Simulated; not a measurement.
# A wrong correction and its price: Mg_i in MgF₂

A Mg interstitial, placed in a void with 4 neighbours (Mg_i) in MgF₂ (P4₂/mnm), in a supercell of 72 atoms. The energies are PBEsol results of an electronic-structure code. The same total energies are turned into formation energies twice: with the image charges screened by the host's static dielectric constant, and with no screening of the image charge.

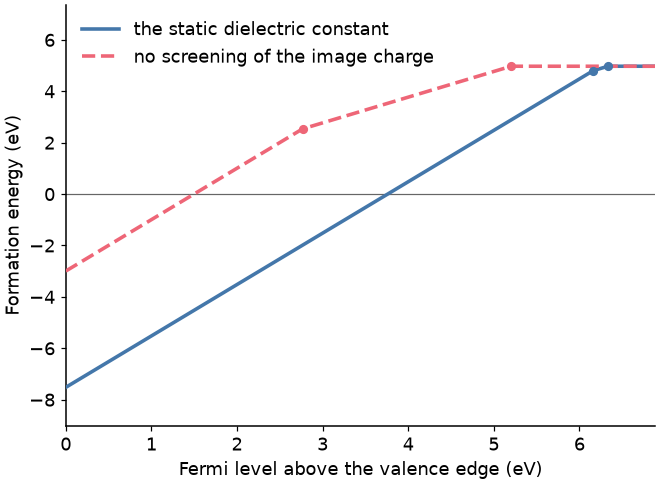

| charge state | static dielectric constant (eV) | no screening of the image charge (eV) | difference (eV) |
| --- | --- | --- | --- |
| +2 | −7.52 | −3.00 | 4.52 |
| +1 | −1.36 | −0.23 | 1.13 |
| 0 | 4.97 | 4.97 | 0.00 |

The image correction then takes the full Coulomb energy of point charges in vacuum; the state +2 shifts up by 4.52 eV, while the neutral one stays. ε(+2/+1) moves from 6.16 to 2.77 eV above the valence edge. Energies are for the Fermi level at the valence edge, with pure elements as references.

Values given without a source come from calculations.

Wall times in the study that this comes from, which may hold more runs than are used here, all on 8 threads of Arm Neoverse V1, shared host:

| run | level | formula | atoms | charge | k-mesh | cutoff | runs | wall time |
| --- | --- | --- | --- | --- | --- | --- | --- | --- |
| relaxation of atoms | PBEsol, spin-polarised | Mg25F48 | 73 | -1 | 1×1×1 | 420 eV | 1 | 8.1 min |
| relaxation of atoms | PBEsol | Mg25F48 | 73 | 0 | 1×1×1 | 420 eV | 1 | 4 min |
| relaxation of atoms | PBEsol, spin-polarised | Mg25F48 | 73 | +1 | 1×1×1 | 420 eV | 1 | 1.8 min |
| relaxation of atoms | PBEsol | Mg25F48 | 73 | +2 | 1×1×1 | 420 eV | 1 | 55 s |
| relaxation of atoms | PBEsol | MgF2 | 18 | 0 | 2×2×1 | 420 eV | 1 | 1.4 s |
| SCF and bands | PBEsol | MgF2 | 6 | 0 | 6×6×9 | 420 eV | 2 | 1.9 to 2 s each |
| SCF and fields at the nuclei, from a saved state | PBEsol, spin-polarised | Mg25F48 | 73 | -1 | 2×2×2 | 420 eV | 1 | 2.2 min |
| SCF, from a saved state | PBEsol | Mg25F48 | 73 | 0 | 2×2×2 | 420 eV | 4 | 46 to 48 s each |
| SCF and fields at the nuclei, from a saved state | PBEsol, spin-polarised | Mg25F48 | 73 | +1 | 2×2×2 | 420 eV | 1 | 1.8 min |
| SCF, from a saved state | PBEsol | Mg25F48 | 73 | +2 | 2×2×2 | 420 eV | 1 | 44 s |
| SCF | PBEsol | MgF2 | 18 | 0 | 4×4×2 | 420 eV | 1 | 1.1 s |
| place-levels (post-processing) | PBEsol | Mg25F48 | 73 | 0 | – | – | 1 | 0.53 s |
| place-levels (post-processing) (altered settings) | PBEsol | Mg25F48 | 73 | 0 | – | – | 1 | 0.52 s |

Each time is that of one step. Some steps read the files of earlier runs, which need not all be listed here.
